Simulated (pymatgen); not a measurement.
# X-ray and neutron powder patterns of LiVPO₄F

LiVPO₄F, triclinic, space group P1̄ (No. 2), a = 5.238 Å, b = 5.391 Å, c = 7.427 Å, α = 106.9°, β = 108.7° and γ = 97.8° (computed by DFT). Both patterns were computed from this one structure by kinematic theory, for Mo Kα radiation (0.7107 Å) and neutrons of 1.225 Å (nuclear scattering alone). The axis d doesn’t depend on the wavelength, so lines of the same planes stand at the same place.

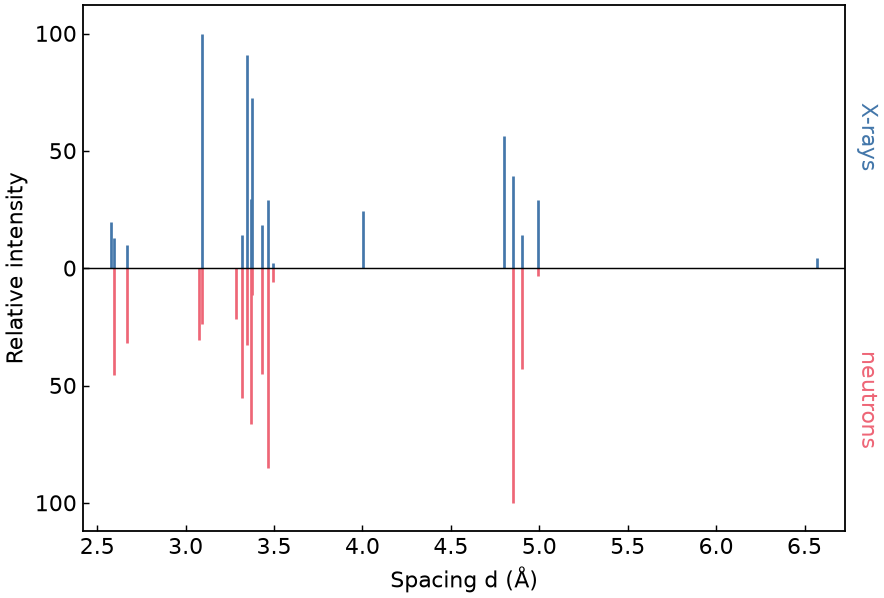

In the range that both cover, (110) (d = 3.091 Å) is the strongest line with X-rays and (101̄) (d = 4.854 Å) with neutrons. (101̄) goes from 40 % with X-rays to 100 % with neutrons. (110) goes from 100 % with X-rays to 24 % with neutrons. X-rays scatter from electrons, so V with 23 of them outweighs Li with 3, and the atoms' scattering falls off towards small d. Neutrons scatter from nuclei, without such a fall-off, and with scattering lengths that have nothing to do with the number of electrons: −0.4 fm for V, 5.1 fm for P, 5.7 fm for F, 5.8 fm for O and −1.9 fm for Li. The negative sign of V and Li means a phase opposite to that of the other nuclei. The X-ray pattern was computed with B factors of 1.0 to 2.3 Å², the neutron pattern with the atoms at rest. Both patterns are scaled to their strongest line in the range shown, and some weak lines are left out.

Measured cost of the runs behind these results (pymatgen, LiVPO4F), all on 1 thread of Arm Neoverse V2, shared host:

| run | wall time |
| --- | --- |
| X-ray powder pattern | 1.5 s |
| neutron powder pattern | 1.2 s |
